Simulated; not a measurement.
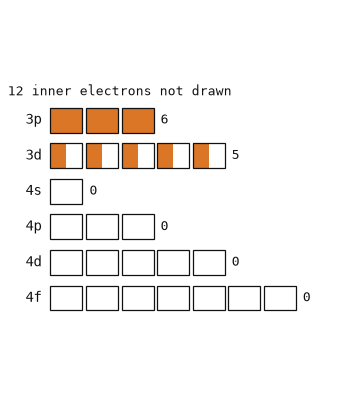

Fig. 1: The outer shells as the input fills them: a box for each of the 2l + 1 orbitals, shaded by the share of the shell that is filled, with the electron count at the right.

## Atomic calculation, with input and output: Cr⁺

- system: Cr⁺ (Z = 24, 23 electrons) in the configuration [Ar] 3d5.
- method: scalar-relativistic Kohn-Sham, exchange-only B88, spin-unpolarised, spherical densities, point nucleus (the in-house radial solver)

## Input file
```
Z 24
configuration [Ar] 3d5 4s0 4p0 4d0 4f0
relativity scalar-relativistic
functional b88,
spin unpolarised
nucleus point
c 137.035999084
```

Energies in input and log are in hartree, lengths in bohr.

## The program's output
```
1s      1   2.0000        -216.43228219
2s      1   2.0000         -24.74116292
2p      1   6.0000         -20.83732537
3s      1   2.0000          -2.94074050
3p      1   6.0000          -1.89522764
3d      1   5.0000          -0.33406774
4s      1   0.0000          -0.34824446
4p      1   0.0000          -0.20691867
4d      1   0.0000          -0.07728793
4f      1   0.0000          -0.03799986
Etot -1049.5210238500486
Ekin 1061.0469207751632
Encl -2500.1797793049277
Eh 437.3164873833535
Exc -47.704652703637635
err 3.1162596345773813e-09
it 15
```

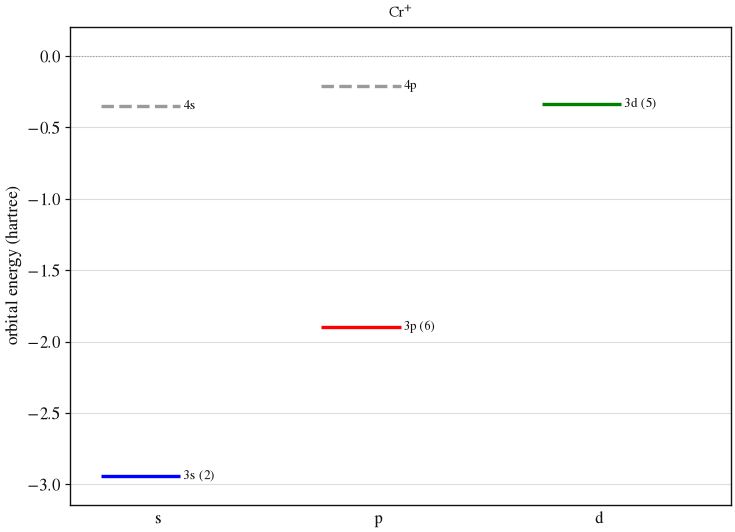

Fig. 2: The outer levels are drawn by angular momentum (occupations in brackets, empty levels dashed). The highest occupied level is 3d at −0.334 hartree. From the top down the occupied levels run 3d (−0.334 hartree), 3p (−1.90 hartree), 3s (−2.94 hartree). The lowest empty level drawn is 4s at −0.348 hartree, below the highest occupied one, so this filling isn't the aufbau one. The order isn't aufbau: the empty 4s level lies under the highest occupied one. The measured ionisation energy (NIST) is 16.5 eV; minus the highest level, 9.09 eV, lies 45 % below it, as is usual for a semilocal functional, whose potential decays too fast.

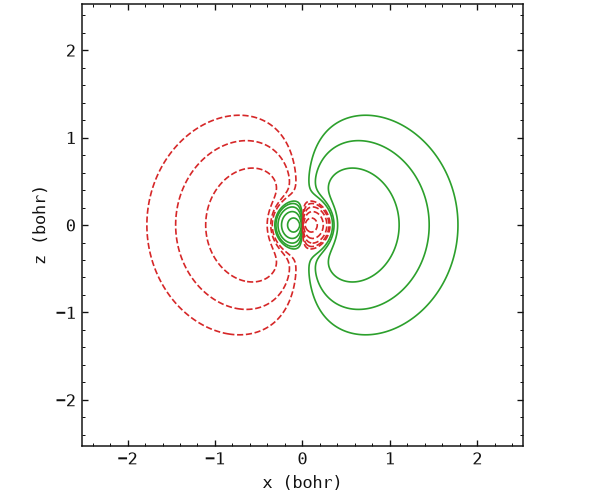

Fig. 3: One occupied orbital is shown. In the xz plane through the nucleus, contours of ψ are drawn, solid for positive and dashed for negative values, each about twice the one before. The radial function comes from the spherical calculation and is multiplied by a real spherical harmonic; the overall sign is chosen so that the largest lobe of P(r) is positive; at the scalar-relativistic level it is the large component. It is 3p(x). It has the nodal plane yz and 1 radial node, at r = 0.329 bohr. The outermost maximum of P² lies at 0.798 bohr, ⟨r⟩ = 0.968 bohr, 90 % of the charge lies within 1.50 bohr, and the eigenvalue is −51.6 eV, with 6 electrons in the shell.

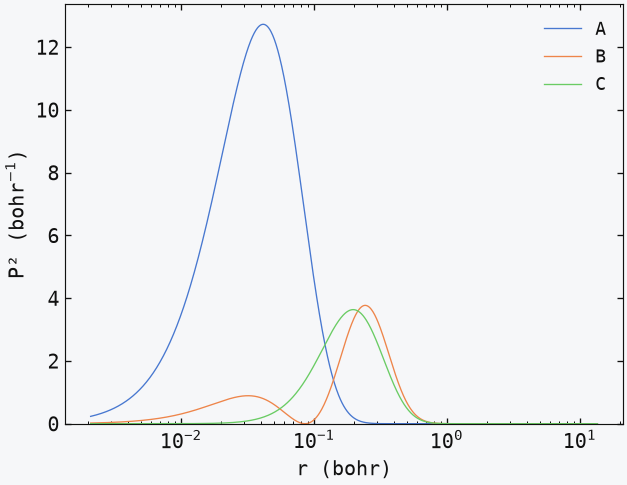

Fig. 4: The radial probability densities P² of 1s, 2s and 2p. A is 1s; B is 2s; C is 2p. 1s: outer maximum at 0.0416 bohr, ⟨r⟩ = 0.0635 bohr, 0 nodes, eigenvalue −5889 eV; 2p: outer maximum at 0.198 bohr, ⟨r⟩ = 0.260 bohr, 0 nodes, eigenvalue −567.0 eV; 2s: outer maximum at 0.243 bohr, ⟨r⟩ = 0.293 bohr, 1 node, eigenvalue −673.2 eV.

## Results in brief

- outcome: converged
- total energy: −1049.5210 hartree
- kinetic energy: 1061.0469 hartree
- electron–nucleus energy: −2500.1798 hartree
- Hartree energy: 437.316487 hartree
- exchange–correlation energy: −47.704653 hartree
- radius at density 0.001 e/bohr³: 3.67 bohr
- SCF iterations: 15
- hardware: 1 CPU thread, shared host

Run time: the run behind this took 0.12 s of wall time on one thread (processor not recorded).
